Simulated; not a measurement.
# CSO (singlet): the correlation ladder at distance O2–S3 = 5.973 Å, cc-pVDZ, part 2 of 2

Gaussian basis; cc-pVDZ, core rule «outside noble gas», up to 7 orbitals frozen.

## 11. CASSCF and MRCISD+Q, 12 electrons in 10 orbitals

File in.yaml:

```yaml
crystal:
  periodic: [false, false, false]
  atoms:
    - {symbol: C, position_ang: [0.000000, 0.000000, -2.756133]}
    - {symbol: O, position_ang: [0.000000, 0.000000, -1.608433]}
    - {symbol: S, position_ang: [0.000000, 0.000000, 4.364567]}
basis:
  gaussian: {orbitals: cc-pVDZ}
correlation: {method: fic_mrcisd_q, electrons: outside_noble_gas, active_space: {window: {electrons: 12, orbitals: 10}, shells: [{species: C, l: s, shell: 2}, {species: C, l: p, shell: 2}, {species: O, l: p, shell: 2}, {species: S, l: p, shell: 3}]}}
```

Launch:

```
dft run in.yaml --threads 1 --pin off --events-out ev --progress --plain --max-ram 2393MiB
```

The log of the run, cut to the lines that bear on the results:

```text
Functional definition: HF
  name "HF"
  cite "Fock, Z. Phys. 61, 126 (1930) doi:10.1007/BF01340294"
  parent pbe
[...]
776 factors; integrals over basis functions are off by at most 2.1e-7 eV
[...]
mean field -13882.15782238 eV, -510.1598903080 hartree, gradient 3.9e-7 eV, S^2 0.000000; 7 other end points of the search recorded, 0 dependent functions left out; unrestricted orbitals would lower it
reference -13882.15782238 eV, -510.1598903080 hartree; 15, 15 occupied and 31, 31 virtual orbitals, 776 factors
state -13886.42591327 eV, -510.3167397551 hartree
contracted CI cycle   1: correlation 0.00000000 eV, 0.0000000000 hartree, residual 2.64e1 eV
contracted CI cycle   2: correlation -6.97156227 eV, -0.2562001879 hartree, residual 4.60e0 eV
contracted CI cycle   3: correlation -7.20738803 eV, -0.2648666249 hartree, residual 9.53e-1 eV
contracted CI cycle   4: correlation -7.21694271 eV, -0.2652177528 hartree, residual 2.59e-1 eV
contracted CI cycle   5: correlation -7.21764792 eV, -0.2652436687 hartree, residual 7.08e-2 eV
contracted CI cycle   6: correlation -7.21770541 eV, -0.2652457814 hartree, residual 2.19e-2 eV
contracted CI cycle   7: correlation -7.21771071 eV, -0.2652459762 hartree, residual 7.09e-3 eV
contracted CI cycle   8: correlation -7.21771123 eV, -0.2652459953 hartree, residual 1.82e-3 eV
state -13886.42591327 eV, -510.3167397551 hartree; corrected -13894.31370978 eV, -510.6066109304 hartree
Total energy: -13894.31370978 eV, -510.6066109304 hartree
Checks for a lower state left out: starts, orbital_swaps
```

It took 13 s on 1 thread of Arm Neoverse V1, shared host; peak memory 0.56 GiB.

From the report: 11,124 determinants; active occupations 1.99, 1.98, 1.95, 1.95, 1.67, 1.67, 0.66, 0.05, 0.05, 0.02.

## 12. CASSCF and NEVPT2, 12 electrons in 10 orbitals

File in.yaml:

```yaml
crystal:
  periodic: [false, false, false]
  atoms:
    - {symbol: C, position_ang: [0.000000, 0.000000, -2.756133]}
    - {symbol: O, position_ang: [0.000000, 0.000000, -1.608433]}
    - {symbol: S, position_ang: [0.000000, 0.000000, 4.364567]}
basis:
  gaussian: {orbitals: cc-pVDZ}
correlation: {method: sc_nevpt2, electrons: outside_noble_gas, active_space: {window: {electrons: 12, orbitals: 10}, shells: [{species: C, l: s, shell: 2}, {species: C, l: p, shell: 2}, {species: O, l: p, shell: 2}, {species: S, l: p, shell: 3}]}}
```

Launched as before.

The log of the run, cut to the lines that bear on the results:

```text
Functional definition: HF
  name "HF"
  cite "Fock, Z. Phys. 61, 126 (1930) doi:10.1007/BF01340294"
  parent pbe
[...]
776 factors; integrals over basis functions are off by at most 2.1e-7 eV
[...]
mean field -13882.15782238 eV, -510.1598903080 hartree, gradient 3.9e-7 eV, S^2 0.000000; 7 other end points of the search recorded, 0 dependent functions left out; unrestricted orbitals would lower it
reference -13882.15782238 eV, -510.1598903080 hartree; 15, 15 occupied and 31, 31 virtual orbitals, 776 factors
state -13886.42591327 eV, -510.3167397551 hartree
state -13886.42591327 eV, -510.3167397551 hartree; corrected -13892.89695102 eV, -510.5545460064 hartree
Total energy: -13892.89695102 eV, -510.5545460064 hartree
Checks for a lower state left out: starts, orbital_swaps
```

Wall time 8.5 s (1 thread of Arm Neoverse V1, shared host).

From the report: 11,124 determinants; active occupations 1.99, 1.98, 1.95, 1.95, 1.67, 1.67, 0.66, 0.05, 0.05, 0.02.

## 13. Natural occupations

Natural occupations of the CASSCF valence state about the gap (report; correlated orbitals 2 to 10): 1.981, 1.953, 1.953, 1.669, 1.669, 0.661, 0.051, 0.051, 0.020. The count of effectively unpaired electrons, Σ n²(2 − n)², is 1.43; a single determinant of this spin has 0.

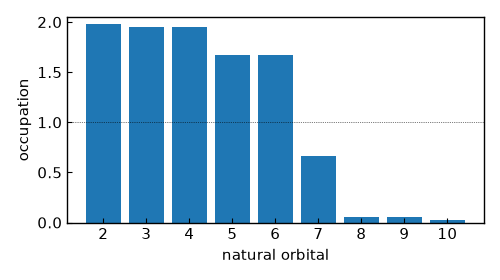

Natural occupations of the CASSCF valence state.

## 14. All levels against the top one

No level here is safe as a reference; RCCSDT(Q) serves as a yardstick only. Rows without a time come out of other runs: HF, MP2 and CCSD of CCSD(T), CCSDT of CCSDT(Q), CASSCF and MRCISD of the multireference runs.

Differences are taken before rounding.

```csv
method,energy from the lowest RHF (meV),from RCCSDT(Q) (meV),time
RHF,0.0,+12204.2,
UHF,-1746.4,+10457.8,
RMP2,-10520.2,+1684.0,
UMP2,-11786.0,+418.2,
CISD,-10120.2,+2084.0,2.2 s
RCCSD,-11602.3,+601.9,
UCCSD,-12672.1,-467.9,
RCCSD(T),-12047.9,+156.3,2 s
UCCSD(T),-13122.1,-917.9,16 s
BCCD(T),-12045.8,+158.4,2.4 s
RCCSDT,-12116.7,+87.5,
UCCSDT,-13467.5,-1263.3,
RCCSDT(Q),-12204.2,0,16 s
UCCSDT(Q),-13549.4,-1345.2,81 s
CASSCF pair,-712.4,+11491.7,
NEVPT2 pair,-11195.0,+1009.2,2.1 s
MRCISD pair,-10658.5,+1545.7,
MRCISD+Q pair,-11938.5,+265.6,2.9 s
CASSCF valence,-4268.1,+7936.0,
NEVPT2 valence,-10739.2,+1465.0,8.5 s
MRCISD valence,-11485.9,+718.3,
MRCISD+Q valence,-12155.9,+48.2,13 s
```

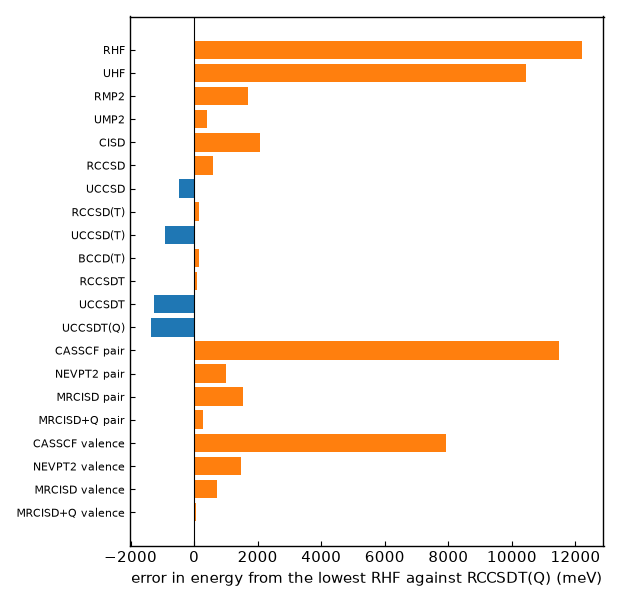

Deviations from RCCSDT(Q), method by method.

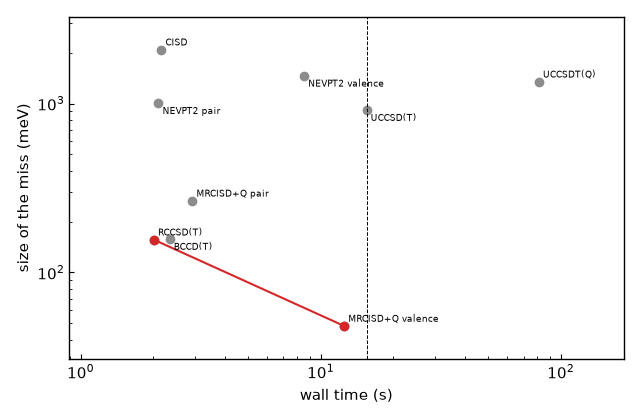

Miss against cost. Red marks the levels that no quicker level drawn beats (of those quicker than the yardstick), and the dashed line is the time of RCCSDT(Q). Times are from a shared host.

The program flags UCCSD(T), UCCSDT(Q) as in doubt (see the logs), so those rows may rest on another solution; read them beside their warnings.

## 15. Summary of results

What follows sums up all 2 parts.

| quantity | value |
| --- | --- |
| RCCSDT(Q) below the RHF energy | -12.2042 eV |
| RMP2 from RCCSDT(Q) | +1684.0 meV |
| UMP2 from RCCSDT(Q) | +418.2 meV |
| RCCSD from RCCSDT(Q) | +601.9 meV |
| RCCSD(T) from RCCSDT(Q) | +156.3 meV |
| UCCSD(T) from RCCSDT(Q) | -917.9 meV |
| UCCSDT(Q) from RCCSDT(Q) | -1345.2 meV |
| NEVPT2 pair from RCCSDT(Q) | +1009.2 meV |
| MRCISD+Q pair from RCCSDT(Q) | +265.6 meV |
| NEVPT2 valence from RCCSDT(Q) | +1465.0 meV |
| T1 diagnostic | 0.017 |
| effectively unpaired electrons | 1.43 |

RCCSD(T) lands +156.3 meV from the yardstick (1.3 % of the correlation energy). CCSD(T) misses by +156.3 meV on the restricted determinant and by -917.9 meV on the unrestricted one; the two need not hold the same state or core. The occupations show strong static correlation (1.4 unpaired electrons where one determinant has 0). Warnings: restricted reference is unstable; spin contamination.
